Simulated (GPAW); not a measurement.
# What local fields do to CaS

Oldhamite (CaS) in the cubic space group Fm3̄m, with a = 5.686 Å. GPAW computed the response with LDA, with local fields in the random-phase approximation (RPA), on a mesh of 10 × 10 × 10 k-points, with Lorentzian lines of 0.40 eV full width, widened afterwards by a Gaussian of 0.46 eV to dampen the ripples of the k-mesh.

An outer field makes the electrons answer unevenly within the cell, and that unevenness acts back on them. Leaving it out gives the dashed curve.

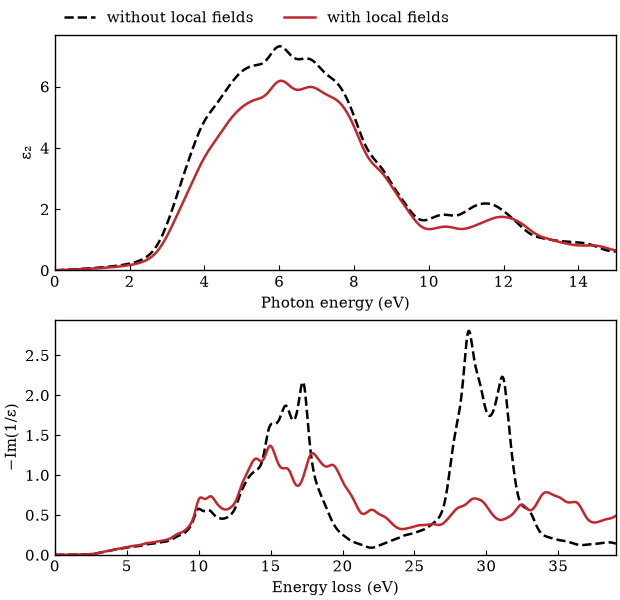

Local fields take the electrons' dielectric constant ε∞ from 5.70 to 4.98, a change of −12.6 %. Over the range shown they shrink the area under ε₂ by 14 %. The tallest peak of ε₂ stays near 6.1 eV while its height goes from 7.31 to 6.19. In the loss function the tallest peak is 1.37 high at 15.0 eV with them; without them a different peak, at 28.8 eV, is the tallest (2.80).

Small bumps, above all near the onset, can be left over from the k-mesh. Excitons are missing, so measured absorption is stronger near its onset. LDA as a rule gives too small a gap, so direct absorption probably starts at a higher energy in the real crystal.

The run (GPAW, whole script, LDA, CaS, 2 atoms, k-mesh 10×10×10, cutoff 450 eV, screening cutoff 50 eV) took 13 s on 4 MPI ranks of AMD EPYC 9R14 (Zen 4), shared host.
